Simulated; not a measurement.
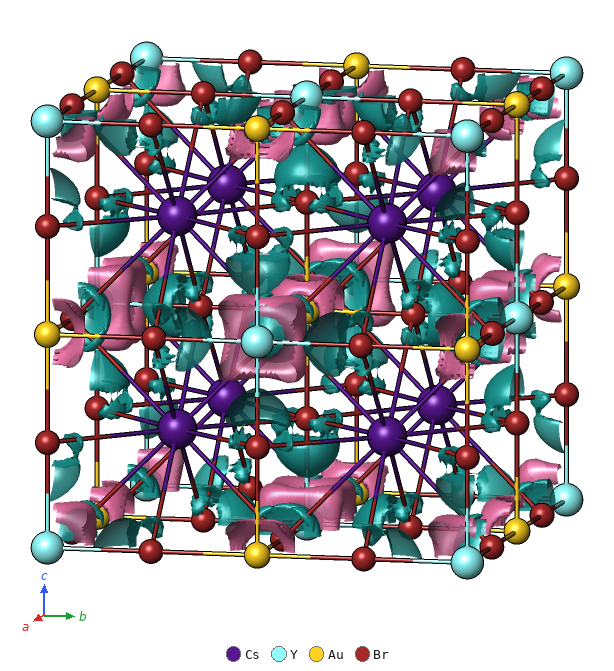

Figure. Cs$_{2}$YAuBr$_{6}$. Density of the crystal less the sum of free-atom densities: teal surfaces at +0.03 and pink ones at −0.03 e/Å³, in the conventional cell seen slightly off an axis (the regions close to the nuclei are left out). Cores are masked to 1.0 Å (Cs), 1.0 Å (Y), 0.9 Å (Au) and 0.8 Å (Br).

Space group Fm-3m. The cell comes from a database of computed structures, not from a measurement.

Method: DFT r2SCAN, scalar-relativistic, plane waves, PAW.

In a PAW calculation such maps are meaningful between the atoms, not at the nuclei.

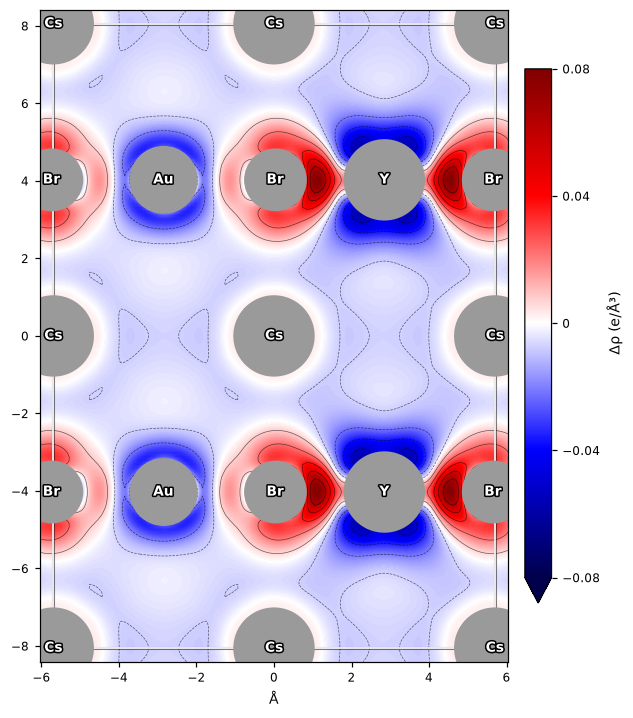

Second picture: a map on the (101) plane of the conventional cell, with grey discs over the atomic cores.

**What does the deformation density say about the bonding?**

Br–Y (2.81 Å): Δρ is +0.05 e/Å³ at the midpoint.
- Au–Br (2.89 Å): Δρ is +0.007 e/Å³ at the midpoint, so little or no bond charge builds up halfway.
- Over the whole cell, outside the masked cores, the largest gain, 0.08 e/Å³, lies 1.0 Å from a bromine nucleus, and the largest loss lies at the edge of the masked core of Y.
- In all about 0.18 e an atom is rearranged against the free atoms.
- Bader charges: Cs +0.89, Y +2.07, Au +0.39 and Br −0.71 e.

Timing: the run behind this (10 atoms in its input) took 71 s of wall time on 2 threads of Arm Neoverse N1, with a peak memory of 1.7 GiB. The command was `dft run input.yaml --threads 2 --pin off --max-ram 4096MiB --backend cpu --events-out ev --progress --plain --runs-dir out`. The host was shared, so the time is rough. The program was a development build.
